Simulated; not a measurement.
# The band structure of MnF₂ by spin

MnF₂, tetragonal, space group P4₂/mnm (No. 136), a = 4.874 Å and c = 3.311 Å. A PBEsol+U calculation by the program (a plane-wave cutoff of 420 eV and 6 × 6 × 8 k-points). The cell of 6 atoms carries a moment of 10.00 μB. Zero is the Fermi level, the same for both spins.

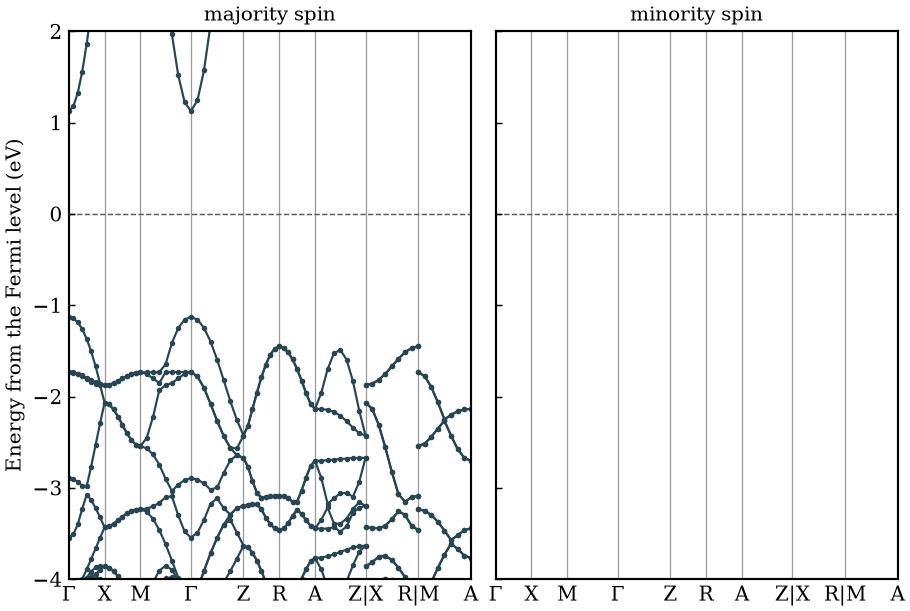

The majority spin has a gap of 2.25 eV at the Fermi level on these lines, from −1.13 to 1.13 eV. The minority spin has a gap of 6.20 eV at the Fermi level on these lines, from −4.10 to 2.11 eV. The bands are those of this one magnetic state; whether another order of the moments lies lower isn't tested here.

Run times and hardware (PBEsol+U, spin-polarised, MnF2, 6 atoms, k-mesh 6×6×8, cutoff 420 eV), all on 4 threads of Arm Neoverse V2, shared host:

| run | dense mesh | wall time |
| --- | --- | --- |
| relaxation of atoms | – | 16 s |
| SCF, dense-mesh levels and bands, from a saved state | 10×10×16 | 17 s |
